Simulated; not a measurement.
# How the magnetic order of FeBiO₃ melts

FeBiO₃, triclinic, space group P1 (No. 1); a = 5.577 Å, b = 5.577 Å, c = 5.629 Å, α = 119.7°, β = 90.0° and γ = 120.0°. Classical Heisenberg spins (576 of them), simulated by Monte Carlo with exchange couplings computed with PBEsol with a Hubbard term (U − J = 4.5 eV on Fe, a chosen value on which the result depends).

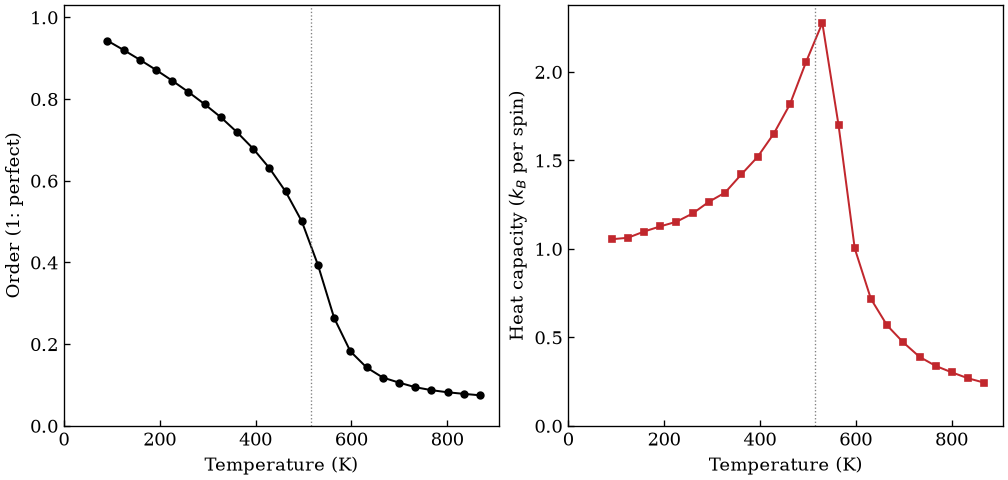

The heat capacity peaks near 515 K, where the antiferromagnetic order breaks down; the grid of temperatures makes this uncertain by some 34 K. Mean-field theory with the same couplings puts the transition at 749 K, about 50 % higher, because it leaves out the fluctuations of neighbouring spins. Couplings and temperature belong to the order that was computed; the real material may order differently. Above the peak a little order remains because the simulated piece of crystal is finite, and the scatter of the points is statistical. Towards low temperature the heat capacity tends to one k_B per spin, not to zero: the spins are classical vectors.

Measured cost: 13 min on 8 threads of Arm Neoverse V1, shared host (SCF, exchange couplings and bands, from a saved state, PBEsol+U, spin-polarised, FeBiO3, 10 atoms, k-mesh 6×6×6, cutoff 420 eV). The earlier runs whose files it reads are not counted.
